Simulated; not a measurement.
**NH (imidogen): FCI/3-21G**

What is the energy change on altering one bond length of NH (imidogen) at FCI/3-21G? 

The results are computed with an electronic-structure code.

56 further runs of the same task are left out: 56 set aside as unsound or not needed.

**What is known from experiment.**

Q: What is the bond length?
A: The isotope-independent Born–Oppenheimer equilibrium distance is 103.606721 ± 0.000013 pm, derived from a Dunham analysis of rotational and ro-vibrational data for NH, ¹⁵NH, ND and ¹⁵ND [1].

Q: What are the rotational constants of ¹⁵ND?
A: Millimetre and submillimetre-wave spectroscopy of a discharge in ¹⁵N₂, D₂ and argon, in a cell cooled by liquid nitrogen, gives B₀ = 261083.4809 ± 0.0096 MHz and B₁ = 253597.797 ± 0.024 MHz, with 1σ statistical errors [1]. Zero-point motion places B₀ about 1.4 % below the equilibrium constant, as half the step from B₀ to B₁ shows.

Q: How large is the spin-spin splitting?
A: For ¹⁵ND in v = 0, the same spectra give the electron spin-spin parameter λ₀ = 27544.852 ± 0.022 MHz [1]; the zero-field splitting D is 2λ.

Q: What are the hyperfine constants?
A: In v = 0 of ¹⁵ND, the Fermi contact constants b_F are −26.519 ± 0.020 MHz for ¹⁵N and −10.062 ± 0.021 MHz for D, and the dipolar constants c are 95.154 ± 0.056 MHz and 14.236 ± 0.078 MHz [1]. The deuterium quadrupole coupling eQq is 0.271 ± 0.093 MHz [1], so its 1σ error is about a third of the value.

Q: Where does NH emit?
A: A peak at 336.0 nm in the optical emission of an Ar/H₂/N₂ hollow cathode discharge is attributed, with reference to earlier work, to the A ³Π–X ³Σ⁻ band [2]. It is the position of an emission band, not a vertical excitation energy.

Sources

[1] "The rotational spectrum of $^{15}$ND. Isotopic-independent Dunham-type analysis of the imidogen radical" (2018, arXiv:1811.02370)
[2] "Generation of Ammonia in a Pulsed Hollow Cathode Discharge Operated in an Ar/H2/N2 Gas Mixture Detected by Fourier Transform Infrared" (2024, doi:10.1021/acssuschemeng.4c08054)

The runs below aren't set against these values.

## (1) Starting point

NH: 2 atoms, total charge 0, spin state triplet. As SMILES, `[NH]`. The bond length is the measured one.

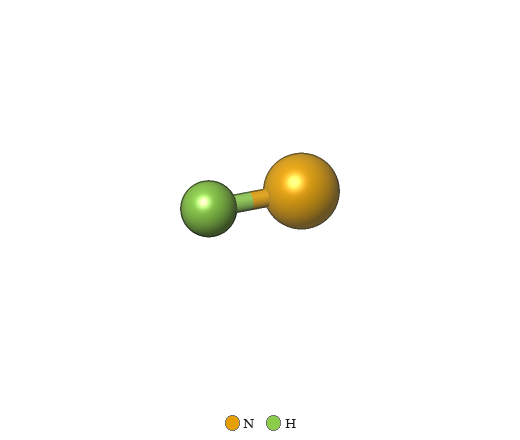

Viewed from a chosen angle; nitrogen amber, hydrogen green.

## (2) A single-point energy at FCI/3-21G

in.yaml reads:

```yaml
crystal:
  periodic: [false, false, false]
  atoms:
    - {symbol: N, position_ang: [0.000000, 0.000000, 0.000000]}
    - {symbol: H, position_ang: [0.000000, 0.000000, 1.036210]}
basis:
  gaussian: {orbitals: 3-21G.json}
correlation: {method: fci, frozen_orbitals: {H: 0, "N": 1}}
accuracy: high
magnetization: {spin_polarized: true, initial_magnetization: 2}
```

The basis set 3-21G is read from a file made from the Basis Set Exchange's data (not shown).

The run is started by

```console
$ dft run in.yaml --threads 1 --pin off --max-ram 2610MiB --events-out events.jsonl --progress --plain --runs-dir runs
```

The program printed:

```text
Warning: RAYON_NUM_THREADS=1 ignored (pool sized by the plan → 1); use --threads N
Functional definition: HF
  name "HF"
  exchange = exact_x
  correlation = 0
210 factors; integrals over basis functions are off by at most 6.8e-9 eV
mean field evaluation 1: about -1487.1165 eV, gradient 6.7e0 eV
mean field evaluation 2: about -1487.1165 eV, gradient 6.7e0 eV
mean field evaluation 4: about -1487.3505 eV, gradient 4.1e-1 eV
mean field evaluation 8: about -1487.3520 eV, gradient 3.1e-4 eV
mean field -1487.35203820 eV, -54.6591792403 hartree, gradient 9.1e-9 eV, S^2 2.011756; 0 other end points of the search recorded, 0 dependent functions left out
mean field evaluation 16: about -1487.2354 eV, gradient 5.4e-1 eV
1 core orbitals not correlated: weight in the atoms' cores, before any rotation towards them, 1.000 or more for the frozen orbitals, at most 0.000 for the correlated occupied ones
reference -1487.23541137 eV, -54.6548932835 hartree; 4, 2 occupied and 6, 8 virtual orbitals, 210 factors
state -1489.14111575 eV, -54.7249266278 hartree
Total energy: -1489.14111575 eV, -54.7249266278 hartree
```

It took 0.44 s on 1 thread of Arm Neoverse V1, shared host.

## (3) The distorted shape at the same level

run.yaml reads:

```yaml
basis:
  gaussian:
    orbitals: 3-21G.json
crystal:
  periodic: [false, false, false]
  atoms:
    - {symbol: "N", position_ang: [0.000000, 0.000000, -0.259090]}
    - {symbol: H, position_ang: [0.000000, 0.000000, 1.036210]}
magnetization:
  spin_polarized: true
  initial_magnetization: 2
correlation:
  method: fci
  frozen_orbitals: {H: 0, "N": 1}
accuracy: high
```

The basis set 3-21G is read from a file made from the Basis Set Exchange's data (not shown).

The run is started by

```console
$ dft run run.yaml --threads 1 --pin off --max-ram 2610MiB --events-out events.jsonl --progress --plain --runs-dir runs
```

The program printed:

```text
Warning: RAYON_NUM_THREADS=1 ignored (pool sized by the plan → 1); use --threads N
[... 4 set-up lines as earlier in the session ...]
209 factors; integrals over basis functions are off by at most 2.7e-9 eV
mean field evaluation 1: about -1486.4700 eV, gradient 5.8e0 eV
mean field evaluation 2: about -1486.4706 eV, gradient 5.8e0 eV
mean field evaluation 4: about -1486.7062 eV, gradient 8.3e-1 eV
mean field evaluation 8: about -1486.7434 eV, gradient 1.4e-1 eV
mean field evaluation 16: about -1486.7446 eV, gradient 2.4e-8 eV
mean field -1486.74464621 eV, -54.6368579965 hartree, gradient 2.4e-8 eV, S^2 2.099160; 0 other end points of the search recorded, 0 dependent functions left out
1 core orbitals not correlated: weight in the atoms' cores, before any rotation towards them, 1.000 or more for the frozen orbitals, at most 0.000 for the correlated occupied ones
reference -1486.53327244 eV, -54.6290901536 hartree; 4, 2 occupied and 6, 8 virtual orbitals, 209 factors
state -1488.76100362 eV, -54.7109577645 hartree
Total energy: -1488.76100362 eV, -54.7109577645 hartree
```

Wall time 0.44 s (1 thread of Arm Neoverse V1, shared host).

## (4) Summary of results

Level: FCI/3-21G, 1 core orbital frozen.

| quantity | value |
| --- | --- |
| first shape: total energy | -54.72493 Eh |
| first shape: correlation energy (1 core orbital frozen) | -70.0 mEh |
| distorted shape: total energy | -54.71096 Eh |
| distorted shape: correlation energy (1 core orbital frozen) | -81.9 mEh |
| energy change with the N1–H2 bond stretched from 1.036 to 1.295 Å | 0.380 eV |

In words: With the N1–H2 bond stretched from 1.036 to 1.295 Å the energy rises by 0.38 eV (36.7 kJ/mol). The first shape isn't relaxed at this level, so the change isn't measured from a minimum.
